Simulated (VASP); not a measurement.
# KF: band edges, masses and strain

Aim: the gap of KF, the masses at its band edges and their response to strain. The start is a cell from a database of measured crystal structures.

Main program and level: VASP 6.6.1; PBE; plane waves and PAW (K_sv, F), in the first sound run; inputs show where later runs differ.

**1. Starting point**

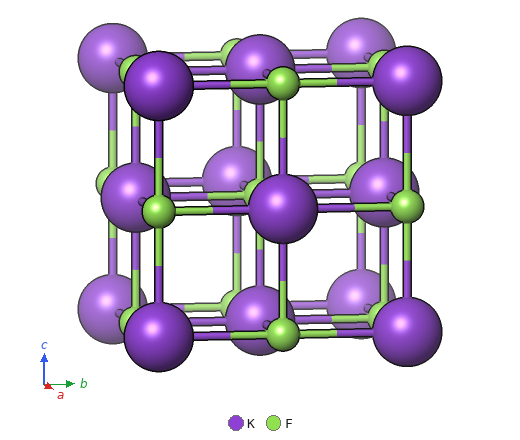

The starting structure, seen slightly off an axis (potassium purple, fluorine green). This picture shows the conventional cell, with its axes. Some periodic images of atoms are drawn too.

**2. Relaxation of the atoms**

The cell is kept as given; the atoms are relaxed first, so that no residual force shifts the band edges.

Contents of INCAR:

```
SYSTEM = KF
PREC = Accurate
ENCUT = 520
EDIFF = 1E-06
NELM = 100
ISMEAR = 0
SIGMA = 0.02
LREAL = .FALSE.
ALGO = Normal
GGA = PE
NBANDS = 14
LORBIT = 11
LWAVE = .FALSE.
LCHARG = .FALSE.
KPAR = 4
IBRION = 2
NSW = 40
ISIF = 2
EDIFFG = -0.005
```

Contents of POSCAR:

```
KF
1.0
    0.0000000000      2.6718500000      2.6718500000
    2.6718500000      0.0000000000      2.6718500000
    2.6718500000      2.6718500000      0.0000000000
K F
1 1
Direct
    0.0000000000      0.0000000000      0.0000000000
    0.5000000000      0.5000000000      0.5000000000
```

Contents of KPOINTS:

```
Automatic mesh
0
Gamma
10 10 10
0 0 0
```

Potentials, in the order of the species: K_sv and F (PBE family, release 64).

Launch:

```
mpirun -np 4 vasp_std
```

Output:

```text
[banner, memory and clock lines left out]
running    4 mpi-ranks, on    1 nodes
 distrk:  each k-point on    1 cores,    4 groups
 distr:  one band on    1 cores,    1 groups

 POSCAR found type information on POSCAR K F
 POSCAR found :  2 types and       2 ions
 LDA part: xc-table for (Slater+PW92), standard interpolation
 POSCAR, INCAR and KPOINTS ok, starting setup
 FFT: planning ... GRIDC
 FFT: planning ... GRID_SOFT
 FFT: planning ... GRID
 WAVECAR not read
 entering main loop
       N       E                     dE             d eps       ncg     rms          rms(c)
DAV:   1     0.111994537685E+03    0.11199E+03   -0.83917E+03  1324   0.111E+03
DAV:   2    -0.474462291470E+01   -0.11674E+03   -0.10693E+03  1698   0.294E+02
DAV:   3    -0.942326945619E+01   -0.46786E+01   -0.46521E+01  1700   0.535E+01
DAV:   4    -0.955214164637E+01   -0.12887E+00   -0.12885E+00  1730   0.843E+00
DAV:   5    -0.955355724687E+01   -0.14156E-02   -0.14156E-02  1724   0.923E-01    0.633E+00
DAV:   6    -0.832015029722E+01    0.12334E+01   -0.37147E+00  1442   0.158E+01    0.396E+00
DAV:   7    -0.829139206308E+01    0.28758E-01   -0.76761E-02  1570   0.241E+00    0.227E+00
DAV:   8    -0.828789848718E+01    0.34936E-02   -0.53734E-02  1490   0.241E+00    0.204E-01
DAV:   9    -0.828944030968E+01   -0.15418E-02   -0.49078E-03  1628   0.583E-01    0.121E-01
DAV:  10    -0.828992269369E+01   -0.48238E-03   -0.59537E-04  1490   0.208E-01    0.613E-02
DAV:  11    -0.829007433871E+01   -0.15165E-03   -0.16515E-04  1424   0.103E-01    0.182E-02
DAV:  12    -0.829006902839E+01    0.53103E-05   -0.22486E-05  1622   0.416E-02    0.434E-03
DAV:  13    -0.829006946211E+01   -0.43373E-06   -0.39024E-06  1394   0.173E-02
   1 F= -.82900695E+01 E0= -.82900695E+01  d E =-.829007E+01
 curvature:   0.00 expect dE= 0.000E+00 dE for cont linesearch  0.000E+00
 trial: gam= 0.00000 g(F)=  0.506E-59 g(S)=  0.000E+00 ort = 0.000E+00 (trialstep = 0.100E+01)
 search vector abs. value=  0.100E-09
 reached required accuracy - stopping structural energy minimisation
```

Run time: 8 s. Hardware: 4 MPI ranks of AMD EPYC 7R43, shared host; peak memory 0.55 GiB.

The logs omit lines about the potential files and the build; timing stands in the text.

OUTCAR, selected parts (step 2):

```text
ion  position               nearest neighbor table
   1  0.000  0.000  0.000-   2 2.67   2 2.67   2 2.67   2 2.67   2 2.67   2 2.67
   2  0.500  0.500  0.500-   1 2.67   1 2.67   1 2.67   1 2.67   1 2.67   1 2.67

  LATTYP: Found a face centered cubic cell.
 ALAT       =     5.3437000000

 Subroutine GETGRP returns: Found 48 space group operations
 (whereof 48 operations were pure point group operations)

The static configuration has the point symmetry O_h .

 Found     47 irreducible k-points:

   k-points           NKPTS =     47   k-points in BZ     NKDIM =     47   number of bands    NBANDS=     14

   dimension x,y,z NGX =    28 NGY =   28 NGZ =   28
   dimension x,y,z NGXF=    56 NGYF=   56 NGZF=   56

   ENCUT  =  520.0 eV  38.22 Ry    6.18 a.u.   7.03  7.03  7.03*2*pi/ulx,y,z

   NELECT =      16.0000    total number of electrons

 k-points in reciprocal lattice and weights: Automatic mesh
   0.00000000  0.00000000  0.00000000       0.001
   0.10000000  0.00000000  0.00000000       0.008
   0.20000000  0.00000000  0.00000000       0.008
   0.30000000  0.00000000  0.00000000       0.008
   0.40000000  0.00000000  0.00000000       0.008
   0.50000000  0.00000000  0.00000000       0.004
   0.10000000  0.10000000  0.00000000       0.006
   0.20000000  0.10000000  0.00000000       0.024
   0.30000000  0.10000000  0.00000000       0.024
[...]
-0.30000000  0.40000000  0.20000000       0.024
  -0.30000000  0.50000000  0.20000000       0.012

 average (electrostatic) potential at core
       1 -36.0916       2 -77.9487

 E-fermi :  -2.6688

 k-point     1 :       0.0000    0.0000    0.0000
  band No.  band energies     occupation
    ...
      4     -12.1929      2.00000
      5     -12.1929      2.00000
      6      -2.8035      2.00000
      7      -2.8035      2.00000
      8      -2.8035      2.00000
      9       3.3613      0.00000
     10       7.8746      0.00000
     11       7.8746      0.00000
     12       7.8746      0.00000
     13       9.5464      0.00000
    ...

 k-point     2 :       0.1000    0.0000    0.0000
  band No.  band energies     occupation
    ...
      4     -12.1965      2.00000
      5     -12.1965      2.00000
      6      -2.8962      2.00000
      7      -2.8379      2.00000
      8      -2.8379      2.00000
      9       3.6430      0.00000
     10       7.7047      0.00000
     11       8.0107      0.00000
     12       8.0107      0.00000
     13       9.6384      0.00000
    ...

 k-point     3 :       0.2000    0.0000    0.0000
  band No.  band energies     occupation
    ...
      4     -12.2058      2.00000
      5     -12.2058      2.00000
      6      -3.1168      2.00000
      7      -2.9266      2.00000
      8      -2.9266      2.00000
      9       4.3944      0.00000
     10       7.3952      0.00000
     11       8.3758      0.00000
     12       8.3758      0.00000
     13       9.9187      0.00000
    ...

  Total        0.3332099      0.3332099      0.3332099      0.0000000      0.0000000      0.0000000
  in kB       13.9946580     13.9946580     13.9946580      0.0000000      0.0000000      0.0000000
  external PRESSURE =      13.9946580 kB  Pullay stress =       0.0000000 kB

  energy-cutoff  :      520.00
  volume of cell :       38.15
      direct lattice vectors                 reciprocal lattice vectors
     0.000000000  2.671850000  2.671850000    -0.187136254  0.187136254  0.187136254
     2.671850000  0.000000000  2.671850000     0.187136254 -0.187136254  0.187136254
     2.671850000  2.671850000  0.000000000     0.187136254  0.187136254 -0.187136254

 POSITION                                       TOTAL-FORCE (eV/Angst)
 -----------------------------------------------------------------------------------
      0.00000      0.00000      0.00000        -0.000000      0.000000      0.000000
      2.67185      2.67185      2.67185         0.000000     -0.000000     -0.000000
 -----------------------------------------------------------------------------------
    total drift:                                0.000000      0.000000      0.000000

  FREE ENERGIE OF THE ION-ELECTRON SYSTEM (eV)
  ---------------------------------------------------
  free  energy   TOTEN  =        -8.2900694621 eV

  energy  without entropy=       -8.2900694621  energy(sigma->0) =       -8.29006946

 reached required accuracy - stopping structural energy minimisation

 total charge
# of ion       s       p       d       tot
------------------------------------------
    1        1.958   5.593   0.033   7.584
    2        1.731   4.353   0.000   6.084
--------------------------------------------------
tot          3.689   9.946   0.033  13.668

[... 3 further parts left out ...]
```

The gap is read on the k-mesh alone, so it is an upper bound where the band edges lie off the mesh. The run keeps the 48 symmetry operations of its start, so it cannot find a distortion of lower symmetry.

The forces vanish from the start, and no atom moves.

Numbers from this step:

```
SCF cycles                     : 13
electrons                      : 16
bands                          : 14
irreducible k-points           : 47
symmetry operations            : 48
free energy (TOTEN)            : -8.290 eV
Fermi energy                   : -2.669 eV
pressure                       : 1.399 GPa
metallic                       : no
valence top at k               : 0, 0, 0
conduction bottom at k         : 0, 0, 0
least direct gap at k          : 0, 0, 0
gap on the k-mesh              : 6.165 eV
least direct gap on the k-mesh : 6.165 eV
```

**3. Bands on a dense mesh**

A dense even mesh and a path are solved together, since either alone can miss a band edge.

INCAR: that of step 2 with these lines changed.

```diff
@@ -10,3 +10,3 @@
 GGA = PE
-NBANDS = 14
+NBANDS = 20
 LORBIT = 11
@@ -15,5 +15,2 @@
 KPAR = 4
-IBRION = 2
-NSW = 40
 ISIF = 2
-EDIFFG = -0.005
```

POSCAR is that of step 2.

Contents of KPOINTS:

```
Automatic mesh
0
Gamma
12 12 12
0 0 0
```

Contents of KPOINTS_OPT:

```
Line mode
24
Line-mode
Reciprocal
  0.00000000   0.00000000   0.00000000 GAMMA
  0.50000000   0.00000000   0.50000000 X

  0.50000000   0.00000000   0.50000000 X
  0.50000000   0.25000000   0.75000000 W

  0.50000000   0.25000000   0.75000000 W
  0.37500000   0.37500000   0.75000000 K

  0.37500000   0.37500000   0.75000000 K
  0.00000000   0.00000000   0.00000000 GAMMA

  0.00000000   0.00000000   0.00000000 GAMMA
  0.50000000   0.50000000   0.50000000 L

  0.50000000   0.50000000   0.50000000 L
  0.62500000   0.25000000   0.62500000 U

  0.62500000   0.25000000   0.62500000 U
  0.50000000   0.25000000   0.75000000 W

  0.50000000   0.25000000   0.75000000 W
  0.50000000   0.50000000   0.50000000 L

  0.50000000   0.50000000   0.50000000 L
  0.37500000   0.37500000   0.75000000 K

  0.62500000   0.25000000   0.62500000 U
  0.50000000   0.00000000   0.50000000 X
```

Launch:

```
mpirun -np 4 vasp_std
```

Output:

```text
[... set-up lines as in an earlier step ...]
 entering main loop
       N       E                     dE             d eps       ncg     rms          rms(c)
DAV:   1     0.108966560927E+03    0.10897E+03   -0.79303E+03  2880   0.781E+02
DAV:   2    -0.563579299801E+01   -0.11460E+03   -0.10530E+03  3416   0.231E+02
DAV:   3    -0.945350594221E+01   -0.38177E+01   -0.37945E+01  3904   0.368E+01
DAV:   4    -0.955216119602E+01   -0.98655E-01   -0.98621E-01  3872   0.527E+00
DAV:   5    -0.955357934220E+01   -0.14181E-02   -0.14181E-02  3888   0.508E-01    0.633E+00
DAV:   6    -0.831962291547E+01    0.12340E+01   -0.22715E+00  3084   0.111E+01    0.433E+00
DAV:   7    -0.829201307736E+01    0.27610E-01   -0.71728E-02  3296   0.181E+00    0.215E+00
DAV:   8    -0.828672717945E+01    0.52859E-02   -0.41351E-02  3168   0.157E+00    0.260E-01
DAV:   9    -0.828920077189E+01   -0.24736E-02   -0.30932E-03  3608   0.403E-01    0.125E-01
DAV:  10    -0.829001194168E+01   -0.81117E-03   -0.68490E-04  3136   0.174E-01    0.666E-02
DAV:  11    -0.829007695973E+01   -0.65018E-04   -0.59971E-05  3268   0.657E-02    0.257E-02
DAV:  12    -0.829007954257E+01   -0.25828E-05   -0.61953E-06  3264   0.251E-02    0.341E-03
DAV:  13    -0.829008006646E+01   -0.52389E-06   -0.15617E-06  3248   0.956E-03
   1 F= -.82900801E+01 E0= -.82900801E+01  d E =-.482097E-43
 Start KPOINTS_OPT (optional k-point list driver)
k-point batch [1-72\240]
       N       E                     dE             ncg
DAV:   1    -0.532029811747E+04   -0.42863E+05     2880
DAV:   2    -0.136260608588E+05   -0.83058E+04     3532
DAV:   3    -0.139026785386E+05   -0.27662E+03     3896
DAV:   4    -0.139106647679E+05   -0.79862E+01     3968
DAV:   5    -0.139107203968E+05   -0.55629E-01     3816
DAV:   6    -0.139107216121E+05   -0.12153E-02     4000
DAV:   7    -0.139107216392E+05   -0.27086E-04     3196
DAV:   8    -0.139107216403E+05   -0.11144E-05     2396
DAV:   9    -0.139107216404E+05   -0.49347E-07     2292
[...]
k-point batch [217-240\240]
       N       E                     dE             ncg
DAV:   1     0.252827294684E+05   -0.16767E+05      960
DAV:   2     0.225190995527E+05   -0.27636E+04     1128
DAV:   3     0.224241341101E+05   -0.94965E+02     1332
DAV:   4     0.224218464879E+05   -0.22876E+01     1232
DAV:   5     0.224218154722E+05   -0.31016E-01     1256
DAV:   6     0.224218141580E+05   -0.13142E-02     1224
DAV:   7     0.224218140911E+05   -0.66937E-04     1136
DAV:   8     0.224218140888E+05   -0.22921E-05      792
DAV:   9     0.224218140887E+05   -0.48651E-07      764
```

Run time: 40 s. Hardware: 4 MPI ranks; peak memory 0.76 GiB.

From OUTCAR (step 3):

```text
The static configuration has the point symmetry O_h .

 Found     72 irreducible k-points:

   k-points           NKPTS =     72   k-points in BZ     NKDIM =     72   number of bands    NBANDS=     20

   NELECT =      16.0000    total number of electrons

 E-fermi :  -2.6155

 k-point     1 :       0.0000    0.0000    0.0000
  band No.  band energies     occupation
    ...
      4     -12.1925      2.00000
      5     -12.1925      2.00000
      6      -2.8041      2.00000
      7      -2.8041      2.00000
      8      -2.8041      2.00000
      9       3.3611      0.00000
     10       7.8747      0.00000
     11       7.8747      0.00000
     12       7.8747      0.00000
     13       9.5466      0.00000
    ...

 k-point     2 :       0.0833    0.0000    0.0000
  band No.  band energies     occupation
    ...
      4     -12.1950      2.00000
      5     -12.1950      2.00000
      6      -2.8697      2.00000
      7      -2.8283      2.00000
      8      -2.8283      2.00000
      9       3.5585      0.00000
     10       7.7520      0.00000
     11       7.9700      0.00000
     12       7.9700      0.00000
     13       9.6104      0.00000
    ...

  Total        0.3344235      0.3344235      0.3344235     -0.0000000      0.0000000      0.0000000
  in kB       14.0456272     14.0456272     14.0456272     -0.0000000      0.0000000      0.0000000
  external PRESSURE =      14.0456272 kB  Pullay stress =       0.0000000 kB

 POSITION                                       TOTAL-FORCE (eV/Angst)
 -----------------------------------------------------------------------------------
      0.00000      0.00000      0.00000         0.000000      0.000000      0.000000
      2.67185      2.67185      2.67185        -0.000000     -0.000000     -0.000000
 -----------------------------------------------------------------------------------
    total drift:                                0.000000      0.000000      0.000000

  FREE ENERGIE OF THE ION-ELECTRON SYSTEM (eV)
  ---------------------------------------------------
  free  energy   TOTEN  =        -8.2900800665 eV

  energy  without entropy=       -8.2900800665  energy(sigma->0) =       -8.29008007

[... 7 parts as in an earlier step ...]

[... 6 further parts left out ...]
```

Numbers from this step:

- bands: 20
- irreducible k-points: 72
- Fermi energy: -2.615 eV
- pressure: 1.405 GPa
- least gap on mesh and path: 6.165 eV
- least direct gap on mesh and path: 6.165 eV

Electronic bands along the path, in eV, zero at the valence-band top; v1 is the highest filled band, c1 the lowest empty one:

| point | v3 | v2 | v1 | c1 | c2 | c3 | c4 |
| --- | --- | --- | --- | --- | --- | --- | --- |
| Γ | 0.00 | 0.00 | 0.00 | 6.17 | 10.68 | 10.68 | 10.68 |
| X | -0.21 | -0.06 | -0.06 | 8.20 | 10.30 | 11.81 | 13.61 |
| W | -0.40 | -0.17 | -0.17 | 9.73 | 9.73 | 11.20 | 13.41 |
| K | -0.34 | -0.20 | -0.20 | 8.95 | 10.73 | 11.07 | 13.60 |
| Γ | 0.00 | 0.00 | 0.00 | 6.17 | 10.68 | 10.68 | 10.68 |
| L | -0.79 | -0.35 | -0.35 | 9.07 | 10.61 | 12.07 | 12.07 |
| U | -0.34 | -0.20 | -0.20 | 8.95 | 10.73 | 11.07 | 13.60 |
| W | -0.40 | -0.17 | -0.17 | 9.73 | 9.73 | 11.20 | 13.41 |
| L | -0.79 | -0.35 | -0.35 | 9.07 | 10.61 | 12.07 | 12.07 |
| K | -0.34 | -0.20 | -0.20 | 8.95 | 10.73 | 11.07 | 13.60 |
| jump to U | -0.34 | -0.20 | -0.20 | 8.95 | 10.73 | 11.07 | 13.60 |
| X | -0.21 | -0.06 | -0.06 | 8.20 | 10.30 | 11.81 | 13.61 |

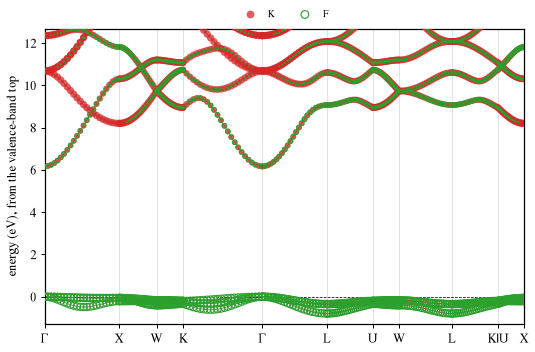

Electronic bands along the path; dots are coloured as in the legend, and their area grows with the weight.

The path shows a direct gap of 6.17 eV (valence top at Γ, conduction bottom at Γ).

[end of part 1 of 7]

[Lines on the potential files, build, host, timing and source positions are cut from VASP's logs without a mark.]

[Logs are printed without paths, hosts, clocks, repeated set-up lines and the standing remarks that a program may print on its own settings, such as how far it seeks lower states.]

[Hosts, paths, dates, database ids (printed as entryN), source tags and the programs' standing remarks are cut or masked in the printed files.]

[In band tables of VASP the shares of atoms and orbitals are scaled to a sum of 1 inside the atoms' spheres.]
